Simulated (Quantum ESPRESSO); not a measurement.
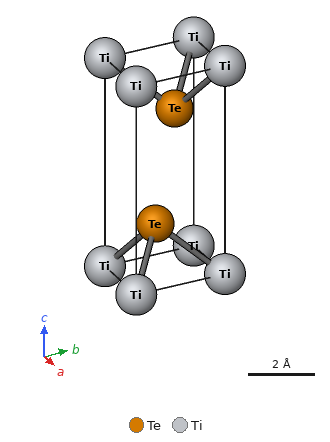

Fig. 1: The input geometry (ball-and-stick view of the cell of the calculation, seen slightly off an axis).

Relaxation of cell and atoms, with input and output: TiTe$_{2}$ (part 1 of 3)

System: TiTe$_{2}$ (P-3m1, 3 atoms in the cell).
Method: Kohn-Sham DFT of a periodic cell, LDA, PseudoDojo 0.4.1 SR LDA standard, no spin polarisation (Quantum ESPRESSO 7.5).

The structure derives from an entry of the Crystallography Open Database.

## Input file
```
&CONTROL
  calculation = 'vc-relax'
  prefix = 'pwscf'
  outdir = './tmp'
  pseudo_dir = './pseudo'
  tprnfor = .true.
  tstress = .true.
  disk_io = 'low'
  nstep = 40
  forc_conv_thr = 0.0004
  etot_conv_thr = 1d-05
/
&SYSTEM
  ibrav = 0
  nat = 3
  ntyp = 2
  ecutwfc = 84
  nbnd = 31
  occupations = 'smearing'
  smearing = 'fd'
  degauss = 0.00367493
/
&ELECTRONS
  conv_thr = 6d-10
  electron_maxstep = 120
  mixing_beta = 0.5
/
&IONS
  ion_dynamics = 'bfgs'
/
&CELL
  cell_dynamics = 'bfgs'
  press = 0
  press_conv_thr = 0.3
/
ATOMIC_SPECIES
Te   127.6000 Te.upf
Ti    47.8670 Ti.upf
CELL_PARAMETERS angstrom
   3.7770000000    0.0000000000    0.0000000000
  -1.8885000000    3.2709779501    0.0000000000
   0.0000000000    0.0000000000    6.4980000000
ATOMIC_POSITIONS crystal
Te     0.3333333333    0.6666666667    0.7372000000
Te     0.6666666667    0.3333333333    0.2628000000
Ti     0.0000000000    0.0000000000    0.0000000000
K_POINTS automatic
8 8 4 0 0 0
```

Machine: 1 thread of Arm Neoverse V2, 24 GiB of memory available, shared host.

Run as:
```bash
OMP_NUM_THREADS=1 pw.x -in pw.in > pw.out
```

## What the program printed
```
This program is part of the open-source Quantum ESPRESSO suite
     for quantum simulation of materials; please cite
         "P. Giannozzi et al., J. Phys.:Condens. Matter 21 395502 (2009);
         "P. Giannozzi et al., J. Phys.:Condens. Matter 29 465901 (2017);
         "P. Giannozzi et al., J. Chem. Phys. 152 154105 (2020);
          URL
     in publications or presentations arising from this work. More details at

     Message from routine setup:
     using ibrav=0 with symmetry is DISCOURAGED, use correct ibrav instead

     G-vector sticks info
     --------------------
     sticks:   dense  smooth     PW     G-vecs:    dense   smooth      PW
     Sum        1177    1177    337                56315    56315    8523

     Using Slab Decomposition

     bravais-lattice index     =            0
     lattice parameter (alat)  =       7.1375  a.u.
     unit-cell volume          =     541.7525 (a.u.)^3
     number of atoms/cell      =            3
     number of atomic types    =            2
     number of electrons       =        44.00
     number of Kohn-Sham states=           31
     kinetic-energy cutoff     =      84.0000  Ry
     charge density cutoff     =     336.0000  Ry
     scf convergence threshold =      6.0E-10
     mixing beta               =       0.5000
     number of iterations used =            8  plain     mixing
     energy convergence thresh.=      1.0E-05
     force convergence thresh. =      4.0E-04
     press convergence thresh. =      3.0E-01
     Exchange-correlation= SLA  PW   NOGX NOGC
                           (   1   4   0   0   0   0   0)
     nstep                     =           40

     celldm(1)=   7.137496  celldm(2)=   0.000000  celldm(3)=   0.000000
     celldm(4)=   0.000000  celldm(5)=   0.000000  celldm(6)=   0.000000

     crystal axes: (cart. coord. in units of alat)
               a(1) = (   1.000000   0.000000   0.000000 )
               a(2) = (  -0.500000   0.866025   0.000000 )
               a(3) = (   0.000000   0.000000   1.720413 )

     reciprocal axes: (cart. coord. in units 2 pi/alat)
               b(1) = (  1.000000  0.577350 -0.000000 )
               b(2) = (  0.000000  1.154701  0.000000 )
               b(3) = (  0.000000 -0.000000  0.581256 )

     PseudoPot. # 1 for Te read from file:
     Te.upf
     Pseudo is Norm-conserving + core correction, Zval = 16.0
     Generated using ONCVPSP code by D. R. Hamann
     Using radial grid of 1278 points,  6 beta functions with:
                l(1) =   0
                l(2) =   0
                l(3) =   1
                l(4) =   1
                l(5) =   2
                l(6) =   2

     PseudoPot. # 2 for Ti read from file:
     Ti.upf
     Pseudo is Norm-conserving + core correction, Zval = 12.0
     Generated using ONCVPSP code by D. R. Hamann
     Using radial grid of 1568 points,  6 beta functions with:
                l(1) =   0
                l(2) =   0
                l(3) =   1
                l(4) =   1
                l(5) =   2
                l(6) =   2

     atomic species   valence    mass     pseudopotential
     Te               16.00   127.60000     Te( 1.00)
     Ti               12.00    47.86700     Ti( 1.00)

     12 Sym. Ops., with inversion, found

   Cartesian axes

     site n.     atom                  positions (alat units)
         1        Te     tau(   1) = (  -0.0000000   0.5773503   1.2682885  )
         2        Te     tau(   2) = (   0.5000000   0.2886751   0.4521245  )
         3        Ti     tau(   3) = (   0.0000000   0.0000000   0.0000000  )

     number of k points=    35  Fermi-Dirac smearing, width (Ry)=  0.0037
                       cart. coord. in units 2pi/alat
        k(    1) = (   0.0000000   0.0000000   0.0000000), wk =   0.0078125
        k(    2) = (   0.0000000   0.0000000   0.1453139), wk =   0.0156250
        k(    3) = (   0.0000000   0.0000000  -0.2906279), wk =   0.0078125
        k(    4) = (   0.0000000   0.1443376   0.0000000), wk =   0.0468750
        k(    5) = (   0.0000000   0.1443376   0.1453139), wk =   0.0468750
        k(    6) = (   0.0000000   0.1443376  -0.2906279), wk =   0.0468750
        k(    7) = (   0.0000000   0.2886751   0.0000000), wk =   0.0468750
        k(    8) = (   0.0000000   0.2886751   0.1453139), wk =   0.0468750
        k(    9) = (   0.0000000   0.2886751  -0.2906279), wk =   0.0468750
        k(   10) = (   0.0000000   0.4330127   0.0000000), wk =   0.0468750
        k(   11) = (   0.0000000   0.4330127   0.1453139), wk =   0.0468750
        k(   12) = (   0.0000000   0.4330127  -0.2906279), wk =   0.0468750
        k(   13) = (   0.0000000  -0.5773503   0.0000000), wk =   0.0234375
        k(   14) = (   0.0000000  -0.5773503   0.1453139), wk =   0.0468750
        k(   15) = (   0.0000000  -0.5773503  -0.2906279), wk =   0.0234375
        k(   16) = (   0.1250000   0.2165064   0.0000000), wk =   0.0468750
        k(   17) = (   0.1250000   0.2165064   0.1453139), wk =   0.0937500
        k(   18) = (   0.1250000   0.2165064  -0.2906279), wk =   0.0468750
        k(   19) = (   0.1250000   0.3608439   0.0000000), wk =   0.0937500
        k(   20) = (   0.1250000   0.3608439   0.1453139), wk =   0.0937500
        k(   21) = (   0.1250000   0.3608439  -0.2906279), wk =   0.0937500
        k(   22) = (   0.1250000   0.5051815   0.0000000), wk =   0.0937500
        k(   23) = (   0.1250000   0.5051815   0.1453139), wk =   0.0937500
        k(   24) = (   0.1250000   0.5051815  -0.2906279), wk =   0.0937500
        k(   25) = (   0.2500000   0.4330127   0.0000000), wk =   0.0468750
        k(   26) = (   0.2500000   0.4330127   0.1453139), wk =   0.0937500
        k(   27) = (   0.2500000   0.4330127  -0.2906279), wk =   0.0468750
        k(   28) = (   0.2500000   0.5773503   0.0000000), wk =   0.0468750
        k(   29) = (   0.2500000   0.5773503   0.1453139), wk =   0.0937500
        k(   30) = (   0.2500000   0.5773503  -0.2906279), wk =   0.0468750
        k(   31) = (   0.0000000   0.1443376  -0.1453139), wk =   0.0468750
        k(   32) = (   0.0000000   0.2886751  -0.1453139), wk =   0.0468750
        k(   33) = (   0.0000000   0.4330127  -0.1453139), wk =   0.0468750
        k(   34) = (  -0.1250000   0.3608439  -0.1453139), wk =   0.0937500
        k(   35) = (  -0.1250000   0.5051815  -0.1453139), wk =   0.0937500

     Dense  grid:    56315 G-vectors     FFT dimensions: (  45,  45,  72)

     Initial potential from superposition of free atoms

     starting charge      43.9983, renormalised to      44.0000
     Starting wfcs are   28 randomized atomic wfcs +    3 random wfcs

     Self-consistent Calculation

     iteration #  1     ecut=    84.00 Ry     beta= 0.50
     Davidson diagonalization with overlap
     ethr =  1.00E-02,  avg # of iterations =  5.2

     Threshold (ethr) on eigenvalues was too large:
     Diagonalizing with lowered threshold

     Davidson diagonalization with overlap
     ethr =  1.88E-04,  avg # of iterations =  4.0

     total energy              =    -537.34536877 Ry
     estimated scf accuracy    <       0.08793312 Ry

     iteration #  2     ecut=    84.00 Ry     beta= 0.50
     Davidson diagonalization with overlap
     ethr =  2.00E-04,  avg # of iterations =  3.7

     total energy              =    -537.32387994 Ry
     estimated scf accuracy    <       0.37125416 Ry

     iteration #  3     ecut=    84.00 Ry     beta= 0.50
     Davidson diagonalization with overlap
     ethr =  2.00E-04,  avg # of iterations =  2.0

     total energy              =    -537.37009003 Ry
     estimated scf accuracy    <       0.04640567 Ry

     iteration #  4     ecut=    84.00 Ry     beta= 0.50
     Davidson diagonalization with overlap
     ethr =  1.05E-04,  avg # of iterations =  1.0

     total energy              =    -537.37524512 Ry
     estimated scf accuracy    <       0.00195490 Ry

     iteration #  5     ecut=    84.00 Ry     beta= 0.50
     Davidson diagonalization with overlap
     ethr =  4.44E-06,  avg # of iterations =  2.7

     total energy              =    -537.37543183 Ry
     estimated scf accuracy    <       0.00004203 Ry

     iteration #  6     ecut=    84.00 Ry     beta= 0.50
     Davidson diagonalization with overlap
     ethr =  9.55E-08,  avg # of iterations =  2.6

     total energy              =    -537.37543770 Ry
     estimated scf accuracy    <       0.00000454 Ry

     iteration #  7     ecut=    84.00 Ry     beta= 0.50
     Davidson diagonalization with overlap
     ethr =  1.03E-08,  avg # of iterations =  2.0

     total energy              =    -537.37543830 Ry
     estimated scf accuracy    <       0.00000008 Ry

     iteration #  8     ecut=    84.00 Ry     beta= 0.50
     Davidson diagonalization with overlap
     ethr =  1.85E-10,  avg # of iterations =  3.4

     total energy              =    -537.37543832 Ry
     estimated scf accuracy    <       0.00000001 Ry

     iteration #  9     ecut=    84.00 Ry     beta= 0.50
     Davidson diagonalization with overlap
     ethr =  3.21E-11,  avg # of iterations =  2.0

     End of self-consistent calculation

          k = 0.0000 0.0000 0.0000 (  7067 PWs)   bands (ev):

   -46.6982 -26.2200 -26.2200 -26.2162 -26.2162 -26.1985 -26.1985 -26.1968
   -26.1968 -26.1912 -26.1891 -23.2546 -23.2546 -23.2350  -2.2600  -0.7758
     4.9852   8.5269   8.5269  10.5014  10.5667  10.5667  10.7791  11.2586
    11.2586  13.2523  13.2523  15.3164  15.9405  18.0625  18.0625

          k = 0.0000 0.0000 0.1453 (  7080 PWs)   bands (ev):

   -46.6982 -26.2213 -26.2213 -26.2151 -26.2151 -26.1982 -26.1982 -26.1969
   -26.1969 -26.1909 -26.1894 -23.2546 -23.2546 -23.2350  -2.1004  -1.0643
     5.6191   8.5615   8.5615   9.1658  10.5605  10.5605  11.0929  11.0929
    11.1086  13.4737  13.4737  15.5006  16.8718  18.0186  18.0188

          k = 0.0000 0.0000-0.2906 (  7068 PWs)   bands (ev):

   -46.6982 -26.2223 -26.2223 -26.2144 -26.2144 -26.1975 -26.1975 -26.1973
   -26.1973 -26.1902 -26.1901 -23.2546 -23.2546 -23.2350  -1.7506  -1.5309
     6.9068   7.5358   8.5983   8.5983  10.5551  10.5551  10.9442  10.9442
    11.1740  13.6845  13.6845  15.7803  17.0959  17.9365  17.9365

          k = 0.0000 0.1443 0.0000 (  7066 PWs)   bands (ev):

   -46.6978 -26.2199 -26.2193 -26.2168 -26.2149 -26.1994 -26.1989 -26.1966
   -26.1961 -26.1904 -26.1885 -23.2619 -23.2560 -23.2321  -2.0898  -0.6909
     5.1972   8.1141   8.5514   9.5549  10.1277  10.4683  10.5856  11.1790
    11.4381  12.9224  13.2257  16.2380  16.7359  17.6731  18.6413

          k = 0.0000 0.1443 0.1453 (  7056 PWs)   bands (ev):

   -46.6978 -26.2210 -26.2198 -26.2167 -26.2136 -26.1994 -26.1983 -26.1969
   -26.1964 -26.1901 -26.1887 -23.2618 -23.2560 -23.2321  -1.9338  -0.9620
     5.7832   8.0461   8.6287   9.3059   9.5977   9.9974  10.6776  11.3116
    11.5927  12.7104  13.5403  16.4239  17.3217  17.8840  18.1995

          k = 0.0000 0.1443-0.2906 (  7050 PWs)   bands (ev):

   -46.6978 -26.2212 -26.2210 -26.2155 -26.2134 -26.1986 -26.1977 -26.1975
   -26.1971 -26.1894 -26.1892 -23.2619 -23.2560 -23.2321  -1.5893  -1.4098
     7.0420   7.2132   8.6108   8.7397   9.3881  10.0269  10.6890  11.3797
    11.7796  12.7774  13.3585  16.4469  17.2422  17.7574  18.2578

          k = 0.0000 0.2887 0.0000 (  7050 PWs)   bands (ev):

   -46.6968 -26.2203 -26.2181 -26.2172 -26.2118 -26.2006 -26.1988 -26.1972
   -26.1950 -26.1885 -26.1868 -23.2794 -23.2593 -23.2252  -1.6155  -0.4800
     5.7994   7.1624   7.8312   8.5736   9.5400   9.6281  10.3640  11.3332
    11.4078  13.1114  13.3386  15.9936  16.7524  17.0705  18.5507

          k = 0.0000 0.2887 0.1453 (  7052 PWs)   bands (ev):

   -46.6968 -26.2200 -26.2193 -26.2175 -26.2108 -26.2010 -26.1980 -26.1973
   -26.1957 -26.1881 -26.1869 -23.2794 -23.2593 -23.2252  -1.4662  -0.7095
     6.1630   7.2879   7.8930   8.6587   8.9001   9.4113  10.4706  11.3051
    11.4193  13.1206  13.3628  16.0831  16.5837  17.0231  18.5044

          k = 0.0000 0.2887-0.2906 (  7070 PWs)   bands (ev):

   -46.6968 -26.2188 -26.2185 -26.2181 -26.2115 -26.2004 -26.1983 -26.1976
   -26.1964 -26.1877 -26.1871 -23.2794 -23.2593 -23.2252  -1.1612  -1.0741
     6.5659   7.0163   8.0281   8.5313   8.7715   9.6087  10.4376  11.5732
    11.7332  12.4216  12.9333  15.6490  16.3049  17.7775  18.0899

          k = 0.0000 0.4330 0.0000 (  7028 PWs)   bands (ev):

   -46.6958 -26.2218 -26.2175 -26.2165 -26.2088 -26.2012 -26.1988 -26.1978
   -26.1940 -26.1868 -26.1849 -23.2969 -23.2626 -23.2183  -0.9743  -0.2972
     5.8608   6.6681   6.8837   8.5144   8.5864   9.1819  10.2420  11.3179
    11.5560  12.9269  13.4939  15.7168  15.8865  16.3392  17.8663

          k = 0.0000 0.4330 0.1453 (  7034 PWs)   bands (ev):

   -46.6958 -26.2228 -26.2174 -26.2157 -26.2087 -26.2018 -26.1984 -26.1972
   -26.1949 -26.1862 -26.1849 -23.2969 -23.2626 -23.2183  -0.8359  -0.4670
     5.8187   6.4265   7.6188   8.1782   8.4575   9.2771  10.2777  11.3522
    11.4388  13.2476  13.6487  14.7531  15.9403  16.3865  17.7531

          k = 0.0000 0.4330-0.2906 (  7058 PWs)   bands (ev):

   -46.6958 -26.2225 -26.2159 -26.2152 -26.2105 -26.2016 -26.1992 -26.1969
   -26.1956 -26.1858 -26.1850 -23.2969 -23.2626 -23.2183  -0.7344  -0.5671
     5.7489   6.0115   7.9174   8.2994   8.8960   9.5698  10.1101  11.4093
    11.6201  12.8187  13.0231  14.9186  15.1190  16.3200  17.8077

          k = 0.0000-0.5774 0.0000 (  7032 PWs)   bands (ev):

   -46.6954 -26.2226 -26.2174 -26.2160 -26.2077 -26.2008 -26.2001 -26.1972
   -26.1936 -26.1861 -26.1841 -23.3042 -23.2640 -23.2154  -0.5251  -0.3435
     5.2681   6.5371   7.5106   7.8044   8.4589   9.0784  10.1937  11.3022
    11.6156  12.6097  13.5518  15.5563  15.8163  16.2479  17.5515

          k = 0.0000-0.5774 0.1453 (  7036 PWs)   bands (ev):

   -46.6954 -26.2234 -26.2160 -26.2154 -26.2087 -26.2015 -26.1998 -26.1969
   -26.1943 -26.1855 -26.1841 -23.3042 -23.2640 -23.2154  -0.5393  -0.3126
     5.2128   6.0505   7.6344   8.2920   8.5411   9.3622  10.1309  11.3018
    11.6087  13.0045  13.1659  14.5938  15.4359  16.7910  17.4172

          k = 0.0000-0.5774-0.2906 (  7028 PWs)   bands (ev):
```

The LDA cell relaxation behind this (3 atoms in its input) took 23 min on one thread of Arm Neoverse V2. The machine was shared, so the time is rough.
